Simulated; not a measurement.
# BaTe: p-type power factor against doping

BaTe (space group Pm3̄m, No. 221), with a = 4.124 Å, at 600 K. The bands were computed in Quantum ESPRESSO with LDA on 16 × 16 × 16 k-points. Transport follows from them with one relaxation time τ for all states and with bands that stay as they are when carriers are added.

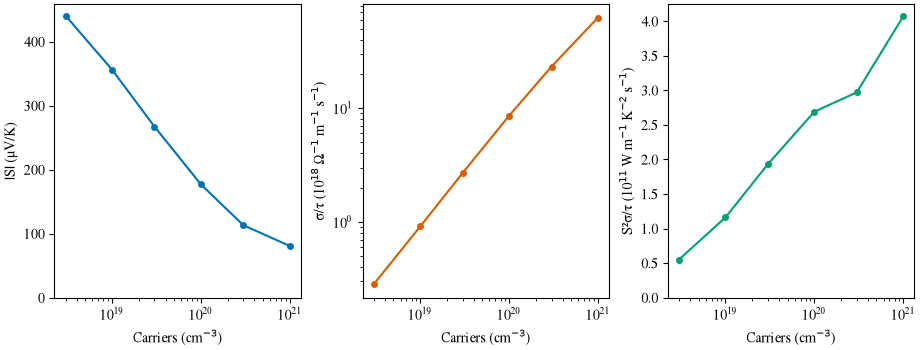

More holes conduct better but lower |S|; S²σ weighs the two. Here S²σ/τ still rises at 10²¹ cm⁻³, the heaviest doping shown, where |S| is 81 µV/K. To turn this into a power factor one needs τ, which these bands don't give: with τ = 10 fs it would be 41 µW cm⁻¹ K⁻². Dopants may not dissolve in such amounts. The bands have no spin–orbit coupling, which in a crystal with Te shifts and splits the band edges somewhat. This is not the usual form of BaTe, which has the space group Fm3̄m.

Measured cost of this study's runs, whether or not they are used above (Quantum ESPRESSO's pw.x, LDA, BaTe, 2 atoms, cutoff 40 Ry), all on 4 MPI ranks of Intel Xeon Platinum 8488C (Sapphire Rapids), shared host:

| run | k-mesh | dense mesh | runs | wall time |
| --- | --- | --- | --- | --- |
| SCF | 4×4×4 | – | 1 | 4.8 s |
| cell relaxation | 6×6×6 | – | 1 | 33 s |
| SCF | 6×6×6 | – | 1 | 6.2 s |
| states at fixed density | 16×16×16 | 16×16×16 | 1 | 13 s |
| bands at fixed density | – | – | 2 | 5 to 16 s each |

Each time is that of one step. Some steps read the files of earlier runs, which need not all be listed here.

[This study's Quantum ESPRESSO runs used version 7.5.]
